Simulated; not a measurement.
# Simulated emission lines of 1T-CdCl₂ monolayer compressed by 4 %

1T-CdCl₂ monolayer compressed by 4 %, a = 3.696 Å in the plane. Calculated with the PBEsol functional (a plane-wave cutoff of 420 eV and 12 × 12 × 1 k-points). Each emission line was made from the density of states around the emitting atom, broadened by 0.5 eV (Gaussian, full width), by the core hole's lifetime and by 0.05 eV more for each eV of depth, for the lifetime of the hole that is left in the band, without transition matrix elements; energies count from the valence-band top, not from the core level.

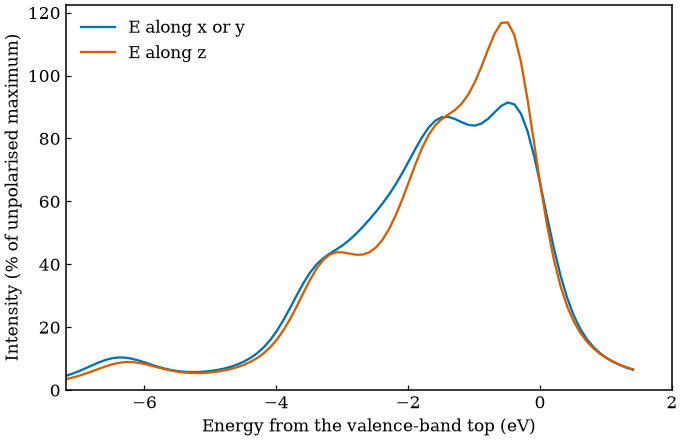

Peaks of over 60 % of a curve's maximum lie at −1.4 and −0.5 eV with E along x or y; −0.5 eV with E along z. The Cl K-beta line shows p states of Cl, and light polarised along an axis picks the p orbitals that point along it. The difference between the curves is the anisotropy of these orbitals in the crystal.

Run time: 17 s on 4 threads of Intel Xeon at 2.50GHz (Skylake/Cascade Lake), shared host (SCF, states at listed k-points and DOS, PBEsol, CdCl2, 3 atoms, k-mesh 12×12×1, cutoff 420 eV).
